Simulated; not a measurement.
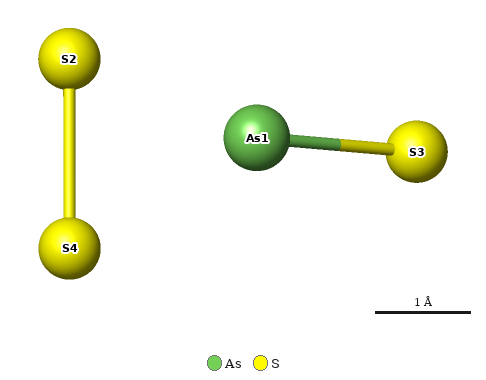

**Figure 1.** The structure as given in the input (ball-and-stick view, seen on its broad side; atoms are numbered from 1 in the order of the input).

**Run report: AsS$_{3}$, molecular dynamics**

- system: AsS$_{3}$, multiplicity 2
- method: UKS revPBE/6-31G*

The geometry comes from this level: B3LYP-D4/def2-SVP. Figures and captions count atoms from 1; the log counts them from 0 in places.

Input file
```yaml
crystal:
  periodic: [false, false, false]
  atoms:
    - {symbol: As, position_ang: [-0.996444, -0.131461, -0.441688]}
    - {symbol: S, position_ang: [0.668795, 1.511097, 0.630755]}
    - {symbol: S, position_ang: [-1.147331, -1.820218, 0.679507]}
    - {symbol: S, position_ang: [1.474980, 0.440582, -0.868574]}
basis:
  gaussian: {orbitals: "6-31G*"}
magnetization: {spin_polarized: true, initial_magnetization: 1}
hamiltonian: {xc: {name: revPBE}}
md: {timestep: 1 fs, n_steps: 15, ensemble: nvt_langevin, temperature: 300, initial_velocities: maxwell_boltzmann, friction: 0.01, seed: 552}
scf: {omitted_lower_state_checks: [starts]}
```

Launched with:
```bash
dft run in.yaml --threads 4 --pin off --events-out ev --progress --plain --max-ram 3916MiB
```

What the program printed
```
Functional definition: revPBE
  name "revPBE"
  cite "Zhang & Yang, Phys. Rev. Lett. 80, 890 (1998) doi:10.1103/PhysRevLett.80.890"
  cite "Perdew, Burke & Ernzerhof, Phys. Rev. Lett. 77, 3865 (1996) doi:10.1103/PhysRevLett.77.3865"
  parameter kappa = 1.245
  parameter beta = 0.06672455060314922
  exchange = pbe_x(kappa = kappa, mu = beta*pi^2/3)
  correlation = pbe_c(beta = beta)
these checks for a lower state are left out or cut short: starts
997 factors; their error is unknown
mean field evaluation 1: about -93326.4981 eV, gradient 1.8e1 eV
mean field evaluation 2: about -93285.1559 eV, gradient 6.9e1 eV
mean field evaluation 4: about -93328.1914 eV, gradient 5.2e0 eV
mean field evaluation 8: about -93328.4215 eV, gradient 2.0e-1 eV
mean field evaluation 16: about -93328.3319 eV, gradient 1.7e-4 eV
mean field -93328.33186809 eV, -3429.7529359368 hartree, gradient 6.6e-5 eV, S^2 0.753639; 0 other end points of the search recorded, 0 dependent functions left out
the calculation of the forces begins
reference -93328.33190957 eV, -3429.7529374611 hartree; 41, 40 occupied and 51, 52 virtual orbitals, 997 factors
md step     0: t =     0.00 fs  T =   225.0 K  F+E_penalty+E_count = -93328.33186809 eV  E_kin = 0.116334 eV  (30 SCF iters)
these checks for a lower state are left out or cut short: starts, cluster_reference, orbital_swaps, neighbouring_geometries, increment
997 factors; their error is unknown
mean field -93328.33200267 eV, -3429.7529408826 hartree, gradient 2.2e-5 eV, S^2 0.753655; 0 other end points of the search recorded, 0 dependent functions left out
[... from here on the field's lines of each further geometry are left out, up to the last ...]
md step     1: t =     1.00 fs  T =   252.7 K  F+E_penalty+E_count = -93328.33200267 eV  E_kin = 0.130681 eV  (38 SCF iters)
md step     2: t =     2.00 fs  T =   203.1 K  F+E_penalty+E_count = -93328.33210835 eV  E_kin = 0.105025 eV  (38 SCF iters)
md step     3: t =     3.00 fs  T =   178.8 K  F+E_penalty+E_count = -93328.33202889 eV  E_kin = 0.092469 eV  (38 SCF iters)
md step     4: t =     4.00 fs  T =   169.9 K  F+E_penalty+E_count = -93328.33213206 eV  E_kin = 0.087840 eV  (37 SCF iters)
md step     5: t =     5.00 fs  T =   161.0 K  F+E_penalty+E_count = -93328.33240765 eV  E_kin = 0.083257 eV  (37 SCF iters)
md step     6: t =     6.00 fs  T =   138.2 K  F+E_penalty+E_count = -93328.33253496 eV  E_kin = 0.071469 eV  (38 SCF iters)
md step     7: t =     7.00 fs  T =   147.0 K  F+E_penalty+E_count = -93328.33271211 eV  E_kin = 0.076005 eV  (37 SCF iters)
md step     8: t =     8.00 fs  T =   167.6 K  F+E_penalty+E_count = -93328.33293807 eV  E_kin = 0.086634 eV  (37 SCF iters)
md step     9: t =     9.00 fs  T =   175.8 K  F+E_penalty+E_count = -93328.33307534 eV  E_kin = 0.090909 eV  (38 SCF iters)
md step    10: t =    10.00 fs  T =   176.0 K  F+E_penalty+E_count = -93328.33283797 eV  E_kin = 0.091007 eV  (37 SCF iters)
md step    11: t =    11.00 fs  T =   165.7 K  F+E_penalty+E_count = -93328.33213348 eV  E_kin = 0.085691 eV  (38 SCF iters)
md step    12: t =    12.00 fs  T =   157.2 K  F+E_penalty+E_count = -93328.33124621 eV  E_kin = 0.081304 eV  (38 SCF iters)
md step    13: t =    13.00 fs  T =   162.4 K  F+E_penalty+E_count = -93328.33007468 eV  E_kin = 0.083961 eV  (37 SCF iters)
md step    14: t =    14.00 fs  T =   136.0 K  F+E_penalty+E_count = -93328.32857767 eV  E_kin = 0.070334 eV  (37 SCF iters)
the calculation of the forces begins
reference -93328.32677254 eV, -3429.7527486791 hartree; 41, 40 occupied and 51, 52 virtual orbitals, 997 factors
these checks for a lower state are left out or cut short: starts
997 factors; their error is unknown
mean field evaluation 128: about -93328.3267 eV, gradient 3.1e-4 eV
mean field -93328.32673096 eV, -3429.7527471510 hartree, gradient 1.4e-5 eV, S^2 0.753771; 0 other end points of the search recorded, 0 dependent functions left out
the calculation of the forces begins
reference -93328.32677254 eV, -3429.7527486791 hartree; 41, 40 occupied and 51, 52 virtual orbitals, 997 factors
md step    15: t =    15.00 fs  T =   170.6 K  F+E_penalty+E_count = -93328.32673096 eV  E_kin = 0.088190 eV  (38 SCF iters)
```

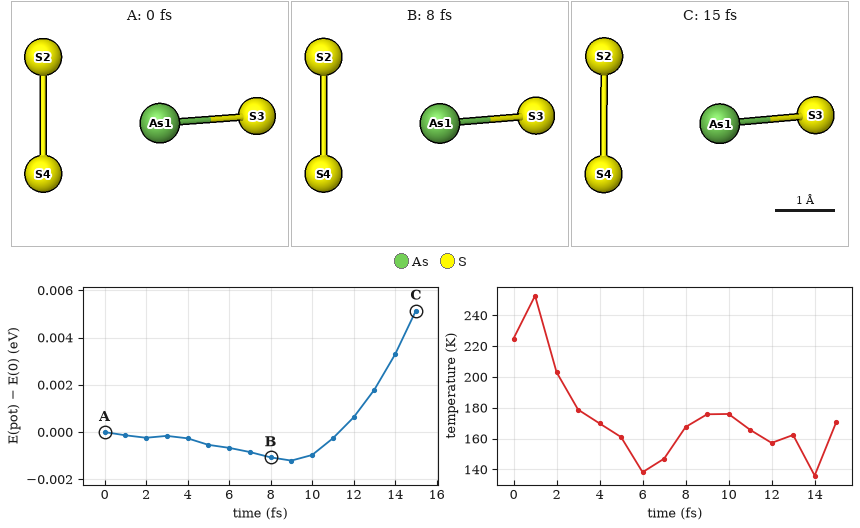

**Figure 2.** Frames of the molecular dynamics (ball-and-stick, seen on its broad side) above the curves, on which the letters mark them. The trajectory kept here has 16 frames over 15 fs. The temperature starts at 225 K, ranges from 136 to 253 K and averages 164 K over the second half. The potential energy ends 0.005 eV above its first value. After an unweighted best fit of the last frame on the first, the root-mean-square displacement is 0.03 Å.

```
Total energy: -93328.32677254 eV, -3429.7527486791 hartree
Atom 0 at    -1.026583    -0.127358    -0.461187 Å, force     0.432814     0.046025     0.234048 eV/Å
Atom 1 at     0.653488     1.487876     0.679078 Å, force    -0.093285    -0.116721    -0.214922 eV/Å
Atom 2 at    -1.085431    -1.841236     0.685648 Å, force    -0.120275     0.020784    -0.099482 eV/Å
Atom 3 at     1.466708     0.457988    -0.869048 Å, force    -0.219254     0.049911     0.080356 eV/Å
Dipole moment:    -0.064688     0.281712    -0.227607 e Å
Checks for a lower state left out: starts
```

Trajectory as extended XYZ (Å, eV, eV/Å), 16 frames, from step=0 to step=15
```
4
Properties=species:S:1:pos:R:3:forces:R:3 step=0 time_fs=0.0 energy=-93328.33187 temperature=225.0
As   -0.9964   -0.1315   -0.4417    0.1822   0.6235  -0.3476
S     0.6688    1.5111    0.6308   -0.1360   0.0913   0.1405
S    -1.1473   -1.8202    0.6795   -0.0766  -0.5865   0.3778
S     1.4750    0.4406   -0.8686    0.0305  -0.1283  -0.1707
4
Properties=species:S:1:pos:R:3:forces:R:3 step=1 time_fs=1.0 energy=-93328.33200 temperature=252.7
As   -0.9985   -0.1314   -0.4429    0.1986   0.5905  -0.3130
S     0.6683    1.5099    0.6324   -0.1582   0.1104   0.1646
S    -1.1408   -1.8219    0.6795   -0.0791  -0.5527   0.3506
S     1.4740    0.4435   -0.8675    0.0387  -0.1482  -0.2021
4
Properties=species:S:1:pos:R:3:forces:R:3 step=2 time_fs=2.0 energy=-93328.33211 temperature=203.1
As   -1.0004   -0.1313   -0.4442    0.2149   0.5570  -0.2773
S     0.6678    1.5090    0.6342   -0.1760   0.1226   0.1792
S    -1.1343   -1.8235    0.6799   -0.0815  -0.5179   0.3226
S     1.4728    0.4462   -0.8669    0.0426  -0.1617  -0.2245
4
Properties=species:S:1:pos:R:3:forces:R:3 step=3 time_fs=3.0 energy=-93328.33203 temperature=178.8
As   -1.0023   -0.1315   -0.4455    0.2316   0.5295  -0.2454
S     0.6674    1.5081    0.6361   -0.1896   0.1292   0.1858
S    -1.1284   -1.8248    0.6803   -0.0847  -0.4889   0.2985
S     1.4718    0.4482   -0.8663    0.0427  -0.1698  -0.2388
4
Properties=species:S:1:pos:R:3:forces:R:3 step=4 time_fs=4.0 energy=-93328.33213 temperature=169.9
As   -1.0041   -0.1315   -0.4469    0.2482   0.5002  -0.2121
S     0.6669    1.5071    0.6385   -0.1960   0.1262   0.1788
S    -1.1229   -1.8260    0.6807   -0.0878  -0.4579   0.2729
S     1.4710    0.4496   -0.8660    0.0356  -0.1685  -0.2396
4
Properties=species:S:1:pos:R:3:forces:R:3 step=5 time_fs=5.0 energy=-93328.33241 temperature=161.0
As   -1.0058   -0.1313   -0.4481    0.2635   0.4648  -0.1746
S     0.6663    1.5060    0.6418   -0.1988   0.1187   0.1651
S    -1.1181   -1.8272    0.6812   -0.0903  -0.4207   0.2430
S     1.4702    0.4511   -0.8653    0.0256  -0.1629  -0.2335
4
Properties=species:S:1:pos:R:3:forces:R:3 step=6 time_fs=6.0 energy=-93328.33253 temperature=138.2
As   -1.0072   -0.1311   -0.4494    0.2785   0.4310  -0.1381
S     0.6658    1.5048    0.6453   -0.2011   0.1106   0.1504
S    -1.1138   -1.8282    0.6818   -0.0928  -0.3848   0.2139
S     1.4698    0.4527   -0.8644    0.0153  -0.1568  -0.2262
4
Properties=species:S:1:pos:R:3:forces:R:3 step=7 time_fs=7.0 energy=-93328.33271 temperature=147.0
As   -1.0086   -0.1310   -0.4506    0.2943   0.3984  -0.1024
S     0.6650    1.5035    0.6491   -0.1965   0.0934   0.1227
S    -1.1098   -1.8293    0.6825   -0.0951  -0.3494   0.1852
S     1.4697    0.4541   -0.8641   -0.0027  -0.1424  -0.2055
4
Properties=species:S:1:pos:R:3:forces:R:3 step=8 time_fs=8.0 energy=-93328.33294 temperature=167.6
As   -1.0103   -0.1309   -0.4517    0.3109   0.3606  -0.0629
S     0.6640    1.5019    0.6533   -0.1862   0.0684   0.0837
S    -1.1061   -1.8308    0.6831   -0.0971  -0.3083   0.1527
S     1.4697    0.4556   -0.8643   -0.0275  -0.1206  -0.1735
4
Properties=species:S:1:pos:R:3:forces:R:3 step=9 time_fs=9.0 energy=-93328.33308 temperature=175.8
As   -1.0123   -0.1304   -0.4530    0.3282   0.3114  -0.0161
S     0.6627    1.5002    0.6574   -0.1744   0.0412   0.0417
S    -1.1027   -1.8327    0.6834   -0.0988  -0.2556   0.1126
S     1.4695    0.4570   -0.8649   -0.0550  -0.0970  -0.1382
4
Properties=species:S:1:pos:R:3:forces:R:3 step=10 time_fs=10.0 energy=-93328.33284 temperature=176.0
As   -1.0147   -0.1298   -0.4543    0.3471   0.2609   0.0307
S     0.6613    1.4984    0.6614   -0.1618   0.0135  -0.0011
S    -1.0997   -1.8346    0.6834   -0.1010  -0.2018   0.0722
S     1.4694    0.4581   -0.8655   -0.0843  -0.0727  -0.1018
4
Properties=species:S:1:pos:R:3:forces:R:3 step=11 time_fs=11.0 energy=-93328.33213 temperature=165.7
As   -1.0174   -0.1293   -0.4557    0.3671   0.2155   0.0740
S     0.6597    1.4963    0.6650   -0.1493  -0.0136  -0.0437
S    -1.0970   -1.8363    0.6836   -0.1043  -0.1533   0.0353
S     1.4692    0.4588   -0.8662   -0.1136  -0.0486  -0.0657
4
Properties=species:S:1:pos:R:3:forces:R:3 step=12 time_fs=12.0 energy=-93328.33125 temperature=157.2
As   -1.0199   -0.1290   -0.4571    0.3845   0.1668   0.1190
S     0.6580    1.4943    0.6685   -0.1357  -0.0407  -0.0872
S    -1.0943   -1.8380    0.6842   -0.1071  -0.1020  -0.0034
S     1.4688    0.4592   -0.8671   -0.1418  -0.0241  -0.0285
4
Properties=species:S:1:pos:R:3:forces:R:3 step=13 time_fs=13.0 energy=-93328.33008 temperature=162.4
As   -1.0221   -0.1286   -0.4585    0.4003   0.1202   0.1621
S     0.6563    1.4922    0.6722   -0.1211  -0.0676  -0.1314
S    -1.0915   -1.8395    0.6848   -0.1105  -0.0540  -0.0402
S     1.4681    0.4592   -0.8679   -0.1688   0.0013   0.0095
4
Properties=species:S:1:pos:R:3:forces:R:3 step=14 time_fs=14.0 energy=-93328.32858 temperature=136.0
As   -1.0244   -0.1280   -0.4597    0.4163   0.0835   0.1976
S     0.6548    1.4900    0.6757   -0.1077  -0.0914  -0.1718
S    -1.0887   -1.8404    0.6852   -0.1152  -0.0170  -0.0695
S     1.4674    0.4587   -0.8683   -0.1934   0.0248   0.0437
4
Properties=species:S:1:pos:R:3:forces:R:3 step=15 time_fs=15.0 energy=-93328.32673 temperature=170.6
As   -1.0266   -0.1274   -0.4612    0.4328   0.0460   0.2340
S     0.6535    1.4879    0.6791   -0.0933  -0.1167  -0.2149
S    -1.0854   -1.8412    0.6856   -0.1203   0.0208  -0.0995
S     1.4667    0.4580   -0.8690   -0.2193   0.0499   0.0804
```

Results in brief

| quantity | value |
| --- | --- |
| outcome | finished |
| mean temperature over the second half | 164 K |
| trajectory | 15 steps, 15 fs |
| ensemble | nvt_langevin |
| temperature in the input | 300 K |
| time step | 1 fs |
| potential energy (last step) | −93328.3268 eV |
| ⟨S²⟩ (last step) | 0.754 |
| SCF solution under orbital rotations (last step) | stable |
| largest force (length of the vector) (last step) | 0.494 eV/Å |
| dipole moment (last step) | 1.77 D |
| hardware | 4 threads of Arm Neoverse V1, 23 GiB of memory available, shared host |
| wall time | 23 s (CPU time 86 s) |
| peak memory | 0.17 GiB |

So short a trajectory is not equilibrated. The logged temperature at the start can lie below the typed one, since it is counted over all degrees of freedom. The temperature stays far from the 300 K of the thermostat over the second half: the run isn't equilibrated.
